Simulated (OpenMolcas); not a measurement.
**Tc⁴⁺ among point charges: CASSCF and CASPT2 levels and susceptibility**

How does a field of 5 point charges split the states of Tc⁴⁺, and what χT follows?

The numbers are computed with OpenMolcas 26.06 (state-averaged CASSCF and CASPT2, spin-orbit coupling by RASSI with atomic mean-field integrals), except any that are marked as measured or tabulated.

## (1) The system

```
Species                           : Tc⁴⁺ (technetium, Z = 43, 39 electrons)
Basis                             : ANO-RCC-VDZP [6s5p3d1f], 43 functions
Scalar Hamiltonian                : DKH2, point nucleus
Inactive shells                   : 1s 2s 2p 3s 3p 3d 4s 4p
Active space                      : 3 electrons in 5 orbitals (4d)
Some configurations of this space : 4d3
Orbitals                          : optimised for each spin and parity, averaged over all roots
```

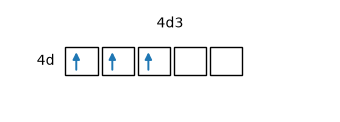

Occupation of the outer shells (arrows by Hund's rule).

The ion sits among 5 point charges of -1 e arranged as a trigonal bipyramid (D3h), 1.99 Å from the ion, with the axial distance 2.269 Å.

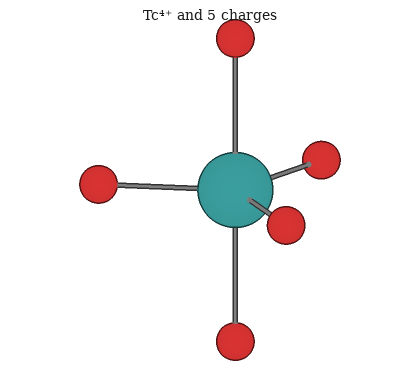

The ion and the point charges (red).

Each step is its own input file, run in one work folder so that later steps find the files of earlier ones. Labels, J, g values, rates, χT and fits are worked out afterwards by a script from the matrices that RASSI stores.

## (2) One- and two-electron integrals

File a.inp:

```
&GATEWAY
Coord
1

Tc 0.0 0.0 0.0
Basis=ANO-RCC-VDZP
Group=NoSym
NoMove
AngMom=0.0 0.0 0.0
AMFI
XField
5 Angstrom 0
1.990000 0.000000 0.000000 -1.000000
-0.995000 1.723391 0.000000 -1.000000
-0.995000 -1.723391 0.000000 -1.000000
0.000000 0.000000 2.268600 -1.000000
0.000000 0.000000 -2.268600 -1.000000
&SEWARD
```

Output:

```text
Basis set label: TC.ANO-RCC...6S5P3D1F.

      Electronic valence basis set:
      ------------------
      Associated Effective Charge  43.000000 au
      Associated Actual Charge     43.000000 au
      Nuclear Model: Point charge

      Shell  nPrim  nBasis  Cartesian Spherical Contaminant
         s      21       6        X
         p      18       5        X
         d      13       3                 X
         f       6       1                 X
                  Relativistic Douglas-Kroll-Hess integrals:
                    - DKH order of Hamiltonian: 2
                    - DKH order of Properties : 0
                  Atomic mean-field integrals
```

## (3) CASSCF: quartets, 10 roots

File a.inp:

```
&RASSCF
FileOrb=start.orb
Symmetry=1
Spin=4
nActEl=3 0 0
Inactive=18
Ras2=5
CIRoot=10 10 1
SDav=10
CIMx=300
Iter=120 100
PrWF=0.3
OrbListing=Nothing
MaxOrb=0
>>> COPY $Project.JobIph JOB001
```

start.orb holds the contracted functions of the basis, ordered by shell, or the orbitals of the step before.

Output, cut to the lines that bear on the results:

```text
[...]
      Number of active orbitals                  5
[...]
      Spin quantum number                      1.5
[...]
      Active orbitals                            5
[...]
      Number of CSFs                            10
      Number of root(s) required                10
[...]
      Convergence after  7 iterations
[...]
      Natural orbitals and occupation numbers for root  1
      sym 1:   1.000000   1.000000   1.000000   0.000000   0.000000
      Natural orbitals and occupation numbers for root  2
      sym 1:   0.000000   1.000000   0.000000   1.000000   1.000000
      Natural orbitals and occupation numbers for root  3
      sym 1:   0.714098   0.285902   1.000000   0.285902   0.714098
::    RASSCF root number  1 Total energy:  -4284.22702479
::    RASSCF root number  2 Total energy:  -4284.22702478
::    RASSCF root number  3 Total energy:  -4284.21597811
[...]
::    RASSCF root number  7 Total energy:  -4284.21005159
::    RASSCF root number  8 Total energy:  -4284.15685079
::    RASSCF root number  9 Total energy:  -4284.15453417
::    RASSCF root number 10 Total energy:  -4284.15453417
```

## (4) CASSCF: doublets, 40 roots

File a.inp:

```
&RASSCF
FileOrb=start.orb
Symmetry=1
Spin=2
nActEl=3 0 0
Inactive=18
Ras2=5
CIRoot=40 40 1
SDav=40
CIMx=300
Iter=120 100
PrWF=0.3
OrbListing=Nothing
MaxOrb=0
>>> COPY $Project.JobIph JOB002
```

Output, cut to the lines that bear on the results:

```text
[...]
      Number of active orbitals                  5
[...]
      Spin quantum number                      0.5
[...]
      Active orbitals                            5
[...]
      Number of CSFs                            40
      Number of root(s) required                40
[...]
      Convergence after  7 iterations
[...]
      Natural orbitals and occupation numbers for root  1
      sym 1:   0.897891   0.552236   0.892811   0.104654   0.552407
      Natural orbitals and occupation numbers for root  2
      sym 1:   0.892811   0.897891   0.552406   0.104654   0.552238
      Natural orbitals and occupation numbers for root  3
      sym 1:   1.176923   0.185727   0.810561   0.395004   0.431786
::    RASSCF root number  1 Total energy:  -4284.15567919
::    RASSCF root number  2 Total energy:  -4284.15567919
::    RASSCF root number  3 Total energy:  -4284.15557384
[...]
::    RASSCF root number 27 Total energy:  -4284.11550855
::    RASSCF root number 28 Total energy:  -4284.11550855
::    RASSCF root number 29 Total energy:  -4284.07066953
::    RASSCF root number 30 Total energy:  -4284.07066953
```

## (5) RASSI: spin-orbit coupling between the states

File a.inp:

```
&RASSI
NrOfJobIphs=2 10 40
1 2 3 4 5 6 7 8 9 10
1 2 3 4 5 6 7 8 9 10 11 12 13 14 15 16 17 18 19 20 21 22 23 24 25 26 27
28 29 30 31 32 33 34 35 36 37 38 39 40
IphNames
JOB001
JOB002
EJob
SpinOrbit
DIPRint=1.0
SOCoupling=1000.0
Subsets=2
Property=9
'ANGMOM' 1 'ANGMOM' 2 'ANGMOM' 3 'MLTPL  1' 1 'MLTPL  1' 2 'MLTPL  1' 3
'AMFI' 1 'AMFI' 2 'AMFI' 3
SOProperty=3
'ANGMOM' 1 'ANGMOM' 2 'ANGMOM' 3
```

Output:

```text
SPIN-FREE ENERGIES:
  (Shifted by EMIN (a.u.) =      -4284.2270247909)

 SF State       Relative EMIN(au)   Rel lowest level(eV)    D:o, cm**(-1)      L_eff

     1             0.0000000000        0.0000000000              0.0000         3.0
     2             0.0000000076        0.0000002075              0.0017         3.0
     3             0.0110466828        0.3005955520           2424.4666         3.0
     4             0.0110466849        0.3005956107           2424.4671         3.0
     5             0.0125980528        0.3428104818           2764.9530         3.0
     6             0.0126146583        0.3432623397           2768.5975         3.0
     7             0.0169731989        0.4618642707           3725.1866         3.0
     8             0.0701739978        1.9095317596          15401.4123         1.1
    11             0.0713455990        1.9414126525          15658.5490         4.1
    12             0.0713455990        1.9414126525          15658.5490         4.1
    13             0.0714509475        1.9442793299          15681.6704         4.0
    14             0.0714509475        1.9442793299          15681.6704         4.0
    15             0.0716652373        1.9501104527          15728.7015         3.9
     9             0.0724906198        1.9725702541          15909.8521         1.0
    10             0.0724906233        1.9725703494          15909.8528         1.0
    16             0.0729925023        1.9862271730          16020.0025         4.0
    17             0.0729925080        1.9862273273          16020.0038         4.0
    18             0.0784890424        2.1357956484          17226.3536         4.0
    19             0.0785910041        2.1385701684          17248.7317         4.0
    20             0.0882102627        2.4003235303          19359.9149         4.0
    21             0.0915935672        2.4923879344          20102.4644         3.9
    22             0.0915935672        2.4923879344          20102.4644         3.9
    23             0.0931587096        2.5349776293          20445.9734         4.4
    24             0.0931587134        2.5349777318          20445.9743         4.4
    25             0.0964395626        2.6242541880          21166.0375         5.0
    26             0.0964395626        2.6242541880          21166.0375         5.0
    27             0.0991886612        2.6990609723          21769.3949         5.0
    28             0.0992484008        2.7006865698          21782.5062         5.0
    29             0.0996612943        2.7119219730          21873.1258         2.7
    30             0.0996612943        2.7119219730          21873.1258         2.7
    31             0.1002299037        2.7273946243          21997.9212         3.0
    32             0.1042511208        2.8368175135          22880.4763         4.9
    33             0.1042511208        2.8368175135          22880.4763         4.9
    34             0.1062071967        2.8900450502          23309.7853         2.5
    35             0.1062071991        2.8900451174          23309.7859         2.5
    36             0.1091532895        2.9702123214          23956.3780         2.2
    37             0.1115162404        3.0345114896          24474.9857         3.1
    38             0.1115162446        3.0345116044          24474.9867         3.1
    39             0.1563552579        4.2546433151          34316.0126         3.0
    40             0.1563552586        4.2546433337          34316.0127         3.0
Eigenvalues of complex Hamiltonian:
   -----------------------------------
  (Shifted by EMIN (a.u.) =      -4284.2270247909)

 SO State       Relative EMIN(au)   Rel lowest level(eV)    D:o, cm**(-1)     J-value

     1            -0.0071013104        0.0000000000              0.0000         2.1
     2            -0.0071013104        0.0000000000              0.0000         2.1
     3            -0.0055861180        0.0412304845            332.5463         1.7
     4            -0.0055861180        0.0412304845            332.5463         1.7
     5            -0.0017178948        0.1464901988           1181.5231         1.9
     6            -0.0017178948        0.1464901988           1181.5231         1.9
     7             0.0033786138        0.2851732649           2300.0775         2.2
     8             0.0033786138        0.2851732649           2300.0775         2.2
     9             0.0044406212        0.3140719578           2533.1612         2.2
    10             0.0044406212        0.3140719578           2533.1612         2.2
    11             0.0053953830        0.3400523494           2742.7072         2.1
    12             0.0053953830        0.3400523494           2742.7072         2.1
    13             0.0097464026        0.4584496254           3697.6456         3.4
    14             0.0097464026        0.4584496254           3697.6456         3.4
    15             0.0101526559        0.4695043403           3786.8079         3.1
    16             0.0101526559        0.4695043403           3786.8079         3.1
    17             0.0106909215        0.4841512940           3904.9435         2.5
    18             0.0106909215        0.4841512940           3904.9435         2.5
    19             0.0146209100        0.5910917294           4767.4763         3.6
    20             0.0146209100        0.5910917294           4767.4763         3.6
    21             0.0154453652        0.6135262984           4948.4233         2.5
    22             0.0154453652        0.6135262984           4948.4233         2.5
    23             0.0189760276        0.7096005146           5723.3141         1.7
    24             0.0189760276        0.7096005146           5723.3141         1.7
    25             0.0193921533        0.7209238733           5814.6432         4.0
    26             0.0193921533        0.7209238733           5814.6432         4.0
    27             0.0207436815        0.7577008283           6111.2693         4.3
    28             0.0207436815        0.7577008283           6111.2693         4.3
    29             0.0649649703        1.9610233984          15816.7204         1.6
    30             0.0649649703        1.9610233984          15816.7204         1.6
    31             0.0656306513        1.9791375016          15962.8205         1.3
    32             0.0656306513        1.9791375016          15962.8205         1.3
    33             0.0665707606        2.0047191791          16169.1506         1.9
    34             0.0665707606        2.0047191791          16169.1506         1.9
    35             0.0669327935        2.0145705949          16248.6076         2.0
    36             0.0669327935        2.0145705949          16248.6076         2.0
    37             0.0683297517        2.0525837638          16555.2045         3.0
    38             0.0683297517        2.0525837638          16555.2045         3.0
    39             0.0684980118        2.0571623545          16592.1334         3.3
    40             0.0684980118        2.0571623545          16592.1334         3.3
    41             0.0712207525        2.1312519052          17189.7059         3.3
Weights of the five most important spin-orbit-free states for each spin-orbit state.

 SO State  Total energy (au)           Spin-free states, spin, and weights
 -------------------------------------------------------------------------------------------------------
    1        -0.007101       1 1.5  0.4464    2 1.5  0.4464    3 1.5  0.0458    4 1.5  0.0458    7 1.5  0.0082
    2        -0.007101       1 1.5  0.4464    2 1.5  0.4464    3 1.5  0.0458    4 1.5  0.0458    7 1.5  0.0082
    3        -0.005586       1 1.5  0.3892    2 1.5  0.3892    5 1.5  0.0583    6 1.5  0.0583    4 1.5  0.0449
    4        -0.005586       1 1.5  0.3892    2 1.5  0.3892    5 1.5  0.0583    6 1.5  0.0583    4 1.5  0.0449
    5        -0.001718       2 1.5  0.4087    1 1.5  0.4087    5 1.5  0.0530    6 1.5  0.0528    3 1.5  0.0357
    6        -0.001718       2 1.5  0.4087    1 1.5  0.4087    5 1.5  0.0530    6 1.5  0.0528    3 1.5  0.0357
    7         0.003379       2 1.5  0.4577    1 1.5  0.4577    5 1.5  0.0392    6 1.5  0.0391   18 0.5  0.0028
    8         0.003379       2 1.5  0.4577    1 1.5  0.4577    5 1.5  0.0392    6 1.5  0.0391   18 0.5  0.0028
    9         0.004441       3 1.5  0.3503    4 1.5  0.3503    7 1.5  0.2473    2 1.5  0.0220    1 1.5  0.0220
   10         0.004441       3 1.5  0.3503    4 1.5  0.3503    7 1.5  0.2473    2 1.5  0.0220    1 1.5  0.0220
   11         0.005395       5 1.5  0.4117    6 1.5  0.4107    4 1.5  0.0482    3 1.5  0.0482    2 1.5  0.0280
   12         0.005395       5 1.5  0.4117    6 1.5  0.4107    4 1.5  0.0482    3 1.5  0.0482    2 1.5  0.0280
```

These steps took 7.4 s in all on 1 thread, shared host.

States without spin-orbit coupling:

| state | degeneracy | E (cm-1) | free-ion L (%) |
| --- | --- | --- | --- |
| 4E | 2 | 0 | F (100) |
| 4E | 2 | 2424 | F (100) |
| 4A1 | 1 | 2765 | F (100) |
| 4A2 | 1 | 2769 | F (100) |
| 4A2 | 1 | 3725 | F (98) |
| 4A2 | 1 | 15401 | P (98) |
| 2E | 2 | 15659 | G (88) |
| 2E | 2 | 15682 | G (83) |
| 2A1 | 1 | 15729 | G (94) |
| 4E | 2 | 15910 | P (100) |
| 2E | 2 | 16020 | G (89) |
| 2A2 | 1 | 17226 | G (100) |
| 2A1 | 1 | 17249 | G (100) |
| 2A2 | 1 | 19360 | H (65) |
| 2E | 2 | 20102 | H (50) |
| 2E | 2 | 20446 | H (73) |
| 2E | 2 | 21166 | H (100) |
| 2A1 | 1 | 21769 | H (100) |
| 2A2 | 1 | 21783 | H (100) |
| 2E | 2 | 21873 | P (67) |
| 2A2 | 1 | 21998 | P (63) |
| 2E | 2 | 22880 | H (88) |
| 2E | 2 | 23310 | D (87) |
| 2A1 | 1 | 23956 | D (94) |

With spin-orbit coupling:

```
E (cm-1)  Degeneracy  Label  2S+1                g
     0.0           2   E1/2     4   0.30 0.30 1.78
   332.5           2   E3/2     4   0.00 0.00 1.97
    1182           2   E1/2     4   0.00 0.00 5.93
    2300           2   E1/2     4   0.00 0.00 9.83
    2533           2   E1/2     4   2.55 2.64 2.64
    2743           2   E3/2     4   0.00 0.00 0.62
    3698           2   E1/2     4   1.42 4.76 4.76
    3787           2   E3/2     4   0.00 0.00 4.08
    3905           2   E1/2     4   0.01 0.01 4.62
    4767           2   E1/2     4   0.02 0.02 7.43
    4948           2   E1/2     4   0.03 0.03 8.14
    5723           2   E3/2     4  0.00 0.00 11.96
    5815           2   E3/2     4   0.00 0.00 5.31
    6111           2   E1/2     4   1.79 6.38 6.38
   15817           2   E3/2     4   0.00 0.00 4.98
   15963           2   E1/2     4   2.03 2.03 2.07
   16169           2   E1/2     4   1.75 2.78 2.78
   16249           2   E1/2     2   0.00 0.00 6.02
   16555           2   E1/2     2   1.74 2.36 2.36
   16592           2   E3/2     2   0.00 0.00 3.59
   17190           2   E1/2     2   0.02 0.02 5.79
   17482           2   E3/2     2   0.00 0.00 3.21
   17608           2   E1/2     4   1.42 4.59 4.59
   17760           2   E3/2     4   0.00 0.00 4.06
```

The table of states holds 24 of 33 computed; the rest, higher up, is left out. Labels of spin-orbit levels are those of the rotation subgroup (D3 for D3h). Principal g values are given for doublets only; a zero marks a field direction without first-order Zeeman splitting.

Powder χT (cm³ K/mol): 0.11 at 2 K, 0.11 at 5 K, 0.11 at 10 K, 0.13 at 20 K, 0.16 at 50 K, 0.21 at 100 K, 0.26 at 150 K, 0.30 at 200 K, 0.34 at 250 K, 0.38 at 300 K.

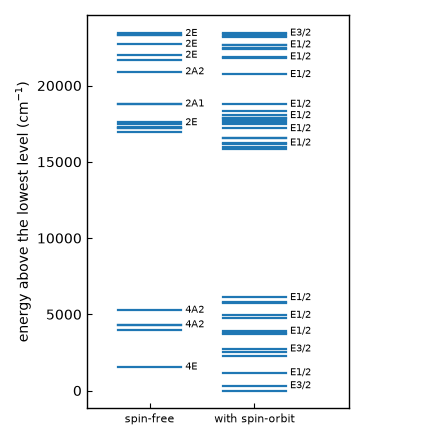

The states in the field without (left) and with (right) spin-orbit coupling.

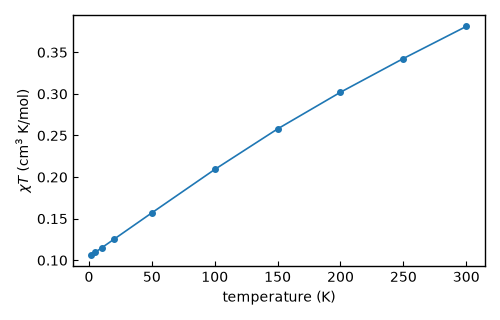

χT against temperature.

Orbitals of the lowest block (energies include the constant potential of the surroundings):

| shell | space | energy (hartree) | mean occupation | ⟨r²⟩ (bohr²) |
| --- | --- | --- | --- | --- |
| 1s | inactive | -777.8422 | 2.000 | 0.00155 |
| 2s | inactive | -114.2897 | 2.000 | 0.0262 |
| 2p | inactive | -102.1570 | 6.000 | 0.0207 |
| 3s | inactive | -21.5505 | 2.000 | 0.195 |
| 3p | inactive | -17.4493 | 6.000 | 0.199 |
| 3d | inactive | -10.7910 | 10.000 | 0.189 |
| 4s | inactive | -3.7236 | 2.000 | 1.26 |
| 4p | inactive | -2.4602 | 6.000 | 1.50 |
| 4d | RAS2 |  | 3.000 | 2.45 |

(Part 1 of 2 ends here.)
